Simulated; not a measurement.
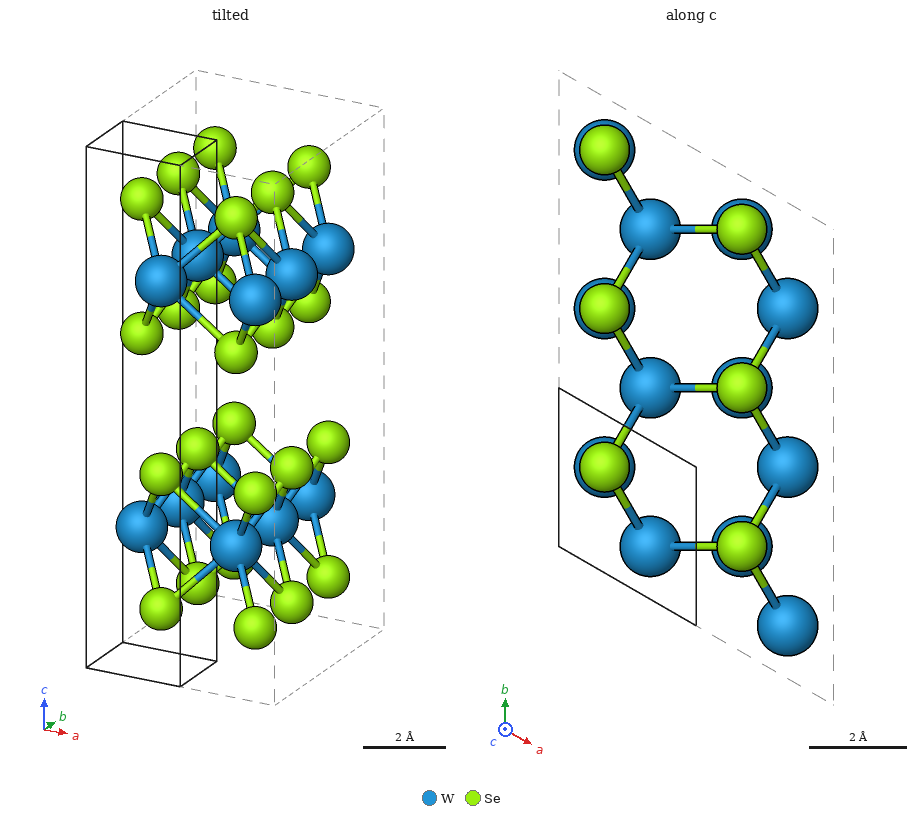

Ball-and-stick representation of a periodic structure, projected slightly off an axis and along the c axis. A block of 2×3×1 cells is shown, with one conventional unit cell in solid outline.

WSe2, space group P6_3/mmc (No. 194), a = 3.29 Å, b = 3.29 Å, c = 12.97 Å, α = 90.00°, β = 90.00°, γ = 120.00°.

Setup: unnamed code, DFT PBEsol+D3(BJ), scalar-relativistic, plane waves, PAW; plane waves up to 420 eV, k-point mesh 12×12×2, Gaussian smearing of 0.02 eV, no spin polarisation.

What does the calculation say: metal or gapped?

Answer. A semiconductor at this level, with a gap of 0.94 eV on the k-mesh (the true edges may lie between mesh points, so the gap can be somewhat smaller).

State the hydrostatic pressure.

Answer. The computed pressure is -4.8 GPa (stretched: it would shrink).

It goes back to a structure as deposited in the Crystallography Open Database. Earlier steps of the study may have refined or changed the cell and positions. An electronic-structure calculation with the program was run on it.

At this level of theory the cell isn't at rest (stretched, at -5 GPa), so its distances can differ from those at equilibrium, the more so the softer the solid.

The PBEsol+D3(BJ) single point behind this (6 atoms in its input) needed 15 s of wall time on one thread of Intel Xeon Platinum 8259CL (Skylake/Cascade Lake), with a peak memory of 0.55 GiB. Launch command: `dft run input.yaml --threads 1 --pin off --max-ram 2560MiB --backend cpu --events-out ev --progress --plain --runs-dir out`. The host was shared with other jobs. The program was a development build.
